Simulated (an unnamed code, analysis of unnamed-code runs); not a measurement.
# Formation energy and levels of the vacancy V_P in AlP (F-43m)

Wanted: the transition levels of a vacancy in AlP (F-43m), from a cell of 64 host atoms with 1 P taken out.

Calculated with the unnamed code; place-levels on PBE runs: charge-transition levels and formation energies with image-charge correction and potential alignment at the atomic sites.

### Step 1. The starting structure

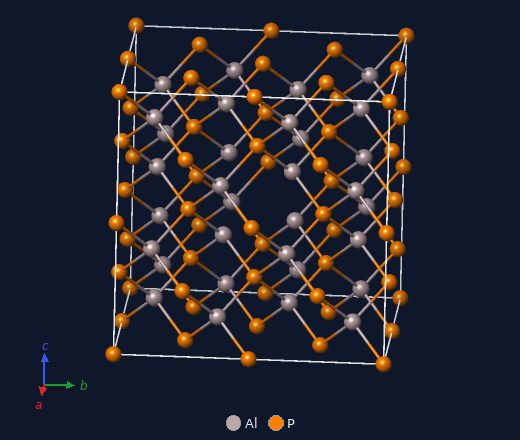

Start, viewed slightly off an axis; aluminium light grey, phosphorus orange. Bonds to atoms that aren't drawn are left out. Some periodic images of atoms are drawn too.

The cell holds 63 atoms: 32 Al and 31 P. Its edges and angles: a = 11.014 Å, b = 11.014 Å, c = 11.014 Å, α = 90.0°, β = 90.0°, γ = 90.0°. It derives from AlP (space group F-43m). Nearest the centre at fractional (0.375, 0.375, 0.375): Al11 at 2.38 Å, Al18 at 2.38 Å, Al56 at 2.38 Å, Al33 at 2.38 Å, P13 at 3.89 Å, P14 at 3.89 Å, P5 at 3.89 Å, P6 at 3.89 Å.

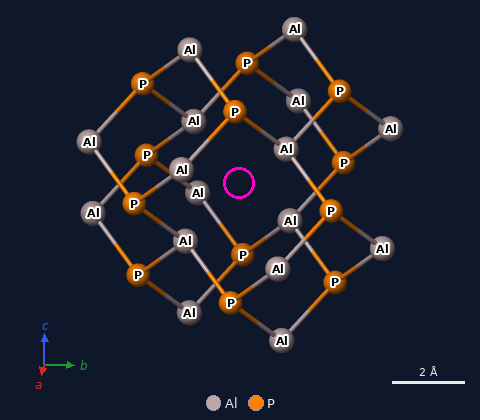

The atoms within 5 Å of the centre. A ring marks the centre wherever it is empty.

As a file:

```xyz
63
Lattice="11.0145 0.0000 0.0000 0.0000 0.0000 -11.0145 0.0000 11.0145 0.0000" Properties=species:S:1:pos:R:3 pbc="T T T"
Al    0.0000    0.0000    0.0000
Al    0.0000    2.7536   -2.7536
Al    2.7536    2.7536    0.0000
Al    2.7536    0.0000   -2.7536
P     1.3768    4.1304   -1.3768
P     1.3768    1.3768   -4.1304
P     4.1304    1.3768   -1.3768
Al    0.0000    5.5072    0.0000
Al    0.0000    8.2608   -2.7536
Al    2.7536    8.2608    0.0000
Al    2.7536    5.5072   -2.7536
P     1.3768    9.6376   -1.3768
P     1.3768    6.8840   -4.1304
P     4.1304    6.8840   -1.3768
P     4.1304    9.6376   -4.1304
Al    0.0000    0.0000   -5.5072
Al    0.0000    2.7536   -8.2608
Al    2.7536    2.7536   -5.5072
Al    2.7536    0.0000   -8.2608
P     1.3768    4.1304   -6.8840
P     1.3768    1.3768   -9.6376
P     4.1304    1.3768   -6.8840
P     4.1304    4.1304   -9.6376
Al    0.0000    5.5072   -5.5072
Al    0.0000    8.2608   -8.2608
Al    2.7536    8.2608   -5.5072
Al    2.7536    5.5072   -8.2608
P     1.3768    9.6376   -6.8840
P     1.3768    6.8840   -9.6376
P     4.1304    6.8840   -6.8840
P     4.1304    9.6376   -9.6376
Al    5.5072    0.0000    0.0000
Al    5.5072    2.7536   -2.7536
Al    8.2608    2.7536    0.0000
Al    8.2608    0.0000   -2.7536
P     6.8840    4.1304   -1.3768
P     6.8840    1.3768   -4.1304
P     9.6376    1.3768   -1.3768
P     9.6376    4.1304   -4.1304
Al    5.5072    5.5072    0.0000
Al    5.5072    8.2608   -2.7536
Al    8.2608    8.2608    0.0000
Al    8.2608    5.5072   -2.7536
P     6.8840    9.6376   -1.3768
P     6.8840    6.8840   -4.1304
P     9.6376    6.8840   -1.3768
P     9.6376    9.6376   -4.1304
Al    5.5072    0.0000   -5.5072
Al    5.5072    2.7536   -8.2608
Al    8.2608    2.7536   -5.5072
Al    8.2608    0.0000   -8.2608
P     6.8840    4.1304   -6.8840
P     6.8840    1.3768   -9.6376
P     9.6376    1.3768   -6.8840
P     9.6376    4.1304   -9.6376
Al    5.5072    5.5072   -5.5072
Al    5.5072    8.2608   -8.2608
Al    8.2608    8.2608   -5.5072
Al    8.2608    5.5072   -8.2608
P     6.8840    9.6376   -6.8840
P     6.8840    6.8840   -9.6376
P     9.6376    6.8840   -6.8840
P     9.6376    9.6376   -9.6376
```

Known beforehand: the electronic dielectric constant, 8.12, and the static one, 10.38, from a response run on this crystal (DFPT, PBE) at that run's own cell.

The cell's shortest repeat is 11.0 Å.

### Step 2. The runs of each charge state

Levels follow from differences of total energies between charge states, each relaxed by itself.

Each atom starts 0.05 Å or so off its site in a random direction: a symmetric start keeps its symmetry, and would miss off-centre moves and Jahn–Teller distortions. Forces are taken at the zone centre alone. The cell holds 1 electron fewer than the neutral one, with a uniform background that keeps it neutral on the whole.

One of the inputs; charge, spin and start change from state to state.

qp1.relax_smeared/input.yaml

```yaml
crystal:
  lattice:
    - [5.50722538, 0.0, 0.0]
    - [0.0, 0.0, -5.50722538]
    - [0.0, 5.50722538, 0.0]
  atoms:
    - { symbol: Al, position: [0.0, 0.0, 0.0] }
    - { symbol: Al, position: [0.0, 0.5, 0.5] }
    - { symbol: Al, position: [0.5, 0.0, 0.5] }
    - { symbol: Al, position: [0.5, 0.5, 0.0] }
    - { symbol: P, position: [0.25, 0.25, 0.75] }
    - { symbol: P, position: [0.25, 0.75, 0.25] }
    - { symbol: P, position: [0.75, 0.25, 0.25] }
    - { symbol: P, position: [0.75, 0.75, 0.75] }
  supercell: [2, 2, 2]
  defects: [{ vacancy: 7 }]
total_charge: 1
basis:
  ecutwfc: 420
  xc_grid: 2
hamiltonian:
  xc: pbe
kpoints:
  mp_grid: { grid: [1, 1, 1] }
scf:
  occupations: { method: fermi_dirac, width: 0.01 }
  max_iter: 80
output:
  forces: true
  charged_corrections: { epsilon: 8.12, static_epsilon: 10.38 }
relax:
  f_tol: 0.01
  max_steps: 80
  random_displacement: { amplitude: 0.05, seed: 7 }
checkpoint:
  write: "../qp1.relax_smeared.run"
  compress: false
  write_wavefunctions: true
  write_every: 100000
```

Launch:

```console
dft run input.yaml --threads 4 --pin off --max-ram 7536MiB --backend cpu --events-out ev --progress --plain --runs-dir out
```

The run of this state that the levels use, under PBE:

qp1.point/input.yaml

```yaml
crystal:
  checkpoint: "../qp1.relax_smeared.run"
  host: checkpoint
total_charge: 1
basis:
  ecutwfc: 420
  xc_grid: 2
hamiltonian:
  xc: pbe
kpoints:
  mp_grid: { grid: [1, 1, 1] }
scf:
  occupations: { method: fermi_dirac, width: 0.01 }
  max_iter: 80
output:
  forces: true
  eigenvalues: true
  charged_corrections:
    epsilon: 8.12
    static_epsilon: 10.38
    defect_position: [0.375, 0.375, 0.375]
  eigenstates: { localisation: true }
  populations: true
  band_densities: [{ bands: [v1, v1] }, { bands: [c1, c1] }]
  write_density: true
  write_potential: true
  volumetric_format: npy
checkpoint:
  read: "../qp1.relax_smeared.run"
  write: "../qp1.point.run"
  compress: false
  write_wavefunctions: false
  write_every: 100000
```

Relaxations under PBE at the zone centre alone; times on 4 threads of Intel Xeon Platinum 8488C (Sapphire Rapids), shared host:

```csv
charge,moment (μB),occupations,outcome,steps,largest displacement against the far atoms (Å),time
+1,0,fermi-dirac,converged,5,0.03,31 s
0,1,fermi-dirac,converged,5,0.03,56 s
```

Single points under PBE at the zone centre alone; times on 4 threads of Intel Xeon Platinum 8488C (Sapphire Rapids), shared host:

```csv
charge,moment (μB),occupations,outcome,time
+1,0,fermi-dirac,converged,12 s
0,1,fermi-dirac,converged,16 s
```

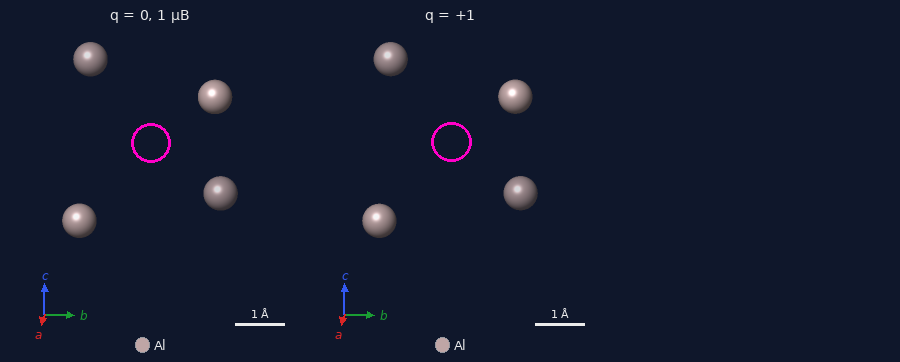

The structures near the centre after relaxation with PBE, by charge. A ring marks the centre wherever it is empty. Bonds to atoms that aren't drawn are left out.

Distances (Å) from the ideal centre to the nearest atoms after relaxation with PBE:

```csv
charge,moment (μB),1.,2.,3.,4.,5.,6.
0,1,Al 2.35,Al 2.37,Al 2.37,Al 2.38,P 3.86,P 3.86
+1,0,Al 2.37,Al 2.38,Al 2.38,Al 2.38,P 3.86,P 3.86
```

### Step 3. place-levels, PBE

A charged cell interacts with its images and the background, and its potential has another zero than the host's. place-levels removes the first by a point-charge model, screened by the static dielectric constant since the ions have relaxed around the charge, and the second by comparing potentials at atoms far from the defect.

The host is a run of the defect-free crystal in the same cutoffs, grids and k-points, so that basis and sampling errors cancel in part in the differences. Its band edges come from a run of the primitive cell that searches the zone for them. Chemical potentials are energies per atom of P (black phosphorus), run with the same functional and cutoff.

levels.point.yaml

```yaml
host:
  run: host.point.run
  levels_from: { run: edges.point.run }
states: [qp1.point.run, q0_M1.point.run]
geometry_from:
  qp1.point.run: qp1.relax_smeared.run
  q0_M1.point.run: q0_M1.relax_smeared.run
chemical_potentials:
  P:
    energy: -755.673589
    dataset: <sha256 of the dataset>
epsilon: 8.12
static_epsilon: 10.38
vertical:
  - { from: qp1.point.run, to: qp1.point_neutral.run }
```

Launch:

```console
dft place-levels levels.point.yaml -- --threads 4 --pin off --max-ram 7536MiB
```

Numbers of over 12 decimals in the logs are rounded to 6 here.

Output:

```text
[... repeated set-up lines and file paths are left out, and long positions are rounded to six places ...]
(+1/0) 1.488 eV above the valence edge, 0.144 eV under the conduction edge
formation energy of charge +1: +2.198 eV with the Fermi level at the valence edge
formation energy of charge 0: +3.685 eV with the Fermi level at the valence edge
vertical +1 to 0: no energy, since no alignment is typed
  the change from vertical[0].from (qp1.point.run) to vertical[0].to (qp1.point_neutral.run): by its potential at epsilon 8.12 it stands at 0.875 0.874 0.874, with an rms radius of about 8.3 Å (4.8 4.8 4.8 Å across the planes of the cell's vectors); [...]
  edges by pbe of host.levels_from (edges.point.run), its mesh sampled to repeats of 35.05 Å (the valence edge -0.040 eV and the conduction edge -0.013 eV from those of the host's own run), gap 1.632 eV; the host is sampled to repeats of 11.01 Å
  the defect's cells are sampled to repeats of 11.01 Å, like sampling
  charge +1: -40665.9414 eV with its correction of -0.007 eV, at epsilon 10.38, aligned at sites: -0.1856 eV, mean over 35 atomic sites at or beyond 5.51 Å from the defect at [0.3750, 0.3750, 0.3750], with +0.000000 for the charge's moments and without [...]
  charge 0: +0.000 eV for its dipole among its images, +0.000 omitted
  of states[0] (qp1.point.run): it parts from the run at its places by a charge that spreads by about 4.8 Å along one vector (1.9 Å or more is wide), by its potential at epsilon 8.12, taken for that of held ions (one typed too small widens it), where the cell [...]
  of states[1] (q0_M1.point.run): its only k-point is the zone centre, where a defect's energies can be off by tenths of an eV or more: see "From the zone centre to a mesh" in the quickstart; [...]
  of vertical[0].from (qp1.point.run): its only k-point is the zone centre, where a defect's energies can be off by tenths of an eV or more: see "From the zone centre to a mesh" in the quickstart; [...]
  vertical[0].to (qp1.point_neutral.run): levels filled in part (TS 0.014 eV): its energy is of no whole electron's
  of vertical[0].to (qp1.point_neutral.run): its only k-point is the zone centre, where a defect's energies can be off by tenths of an eV or more: see "From the zone centre to a mesh" in the quickstart
```

It took 0.21 s on 4 threads of Intel Xeon Platinum 8488C (Sapphire Rapids), shared host.

Levels between the charges placed, in eV above the valence top:

```csv
,gap (eV),(+1/0)
PBE,1.63,1.49
```

Corrections by state:

```csv
charge,moment (μB),image terms and alignment (eV),band filling (eV),ε used,"over the lowest of its charge, as the program ranks them, band filling apart (eV)"
+1,0.0,-0.007,-,10.38,0.000
0,1.0,0.000,-,-,0.000
```

The charged structures listed were also run neutral, and place-levels reads from each pair, by the potential or the spins, how wide the charge is by which they differ; that can be the carrier of either run.

```csv
charge,rms radius (Å),spread where it is widest against the cell (Å),wide from (Å),reading
+1,8.3,4.80,1.91,wide
```

The neutral runs of these pairs need not share the spin of the lowest neutral state, and very wide values only mean spread over the cell.

From the program's caveats on the states, each cut to its opening words:

- charge +1: it parts from the run at its places by a charge that spreads by about 4.8 Å along one vector (1.9 Å or more is wide), by its potential at epsilon 8.12, taken [...]
- charge +1, 0 (1 μB): its only k-point is the zone centre, where a defect's energies can be off by tenths of an eV or more
- charge 0 (1 μB): its displacements don't fall off away from the defect: farther atoms stand 0.015 Å off the host's places
- charge 0 (1 μB): flagged: stability check not made

Chemical potentials of the elements' reference phases, run alike. Formation energy by charge state (elemental references; gap 1.63 eV):

```csv
charge,at valence top (eV),at conduction bottom (eV),correction included (eV)
+1,2.20,3.83,-0.01
0,3.69,3.69,0.00
```

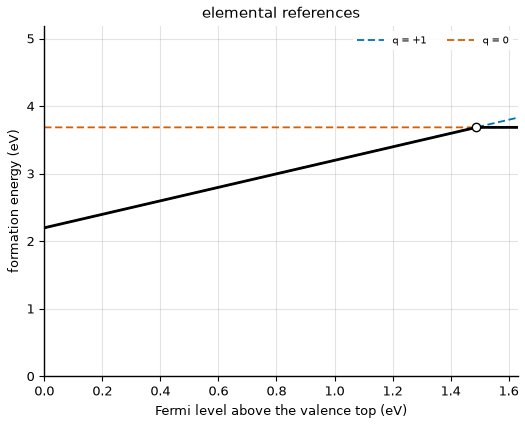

Formation energy against Fermi level; the thick line follows the lowest charge state and circles mark the transition levels.

### Step 4. What came out

* gap of the host: 1.63 eV (PBE)
* level (plus 1/0): 1.49 eV above the valence top
* lowest of the charges placed, just above the valence top (0.02 eV): +1
* lowest of the charges placed, just below the conduction bottom (0.02 eV): 0
* lowest formation energy at mid-gap of the charges run, elemental references: 3.01 eV

**Reading.** Of the charges placed (0 and +1), the lowest changes at 1.49 eV (+1/0) above the valence top, in a gap of 1.63 eV. (+1/0) lies 0.14 eV from a band edge, less than the doubt on such levels. Charges above +1 and below 0 were not placed, so these runs say nothing of levels that involve them. States placed: +1 at 0 μB; 0 at 1 μB. Other spin states or structures, where not listed, weren't placed. At these k-points the host's energy lies 0.050 eV an atom over its dense-mesh value, so formation energies, which change the electron count of bands, can be off by tenths of an eV. Keep in mind: sampling at the zone centre alone can move energies of charged and open-shell states by tenths of an eV or more in cells of this size; PBE makes the gap too small and tends to spread out bound carriers.

[Logs are printed without paths, hosts, clocks, repeated set-up lines and the standing remarks that a program may print on its own settings, such as how far it seeks lower states.]

[Hosts, paths, dates, database ids (printed as entryN), source tags and the programs' standing remarks are cut or masked in the printed files.]

[Where a table of states has a column of steps, it counts the stored structures, which are thinned; the runs took as many ionic steps or more.]

[A defect's name tells the site on which it was built; relaxed atoms can leave that site.]

[For some hosts the program warned that the k-mesh of the response run may be too coarse for force constants and the static dielectric constant; such warnings are not shown here.]
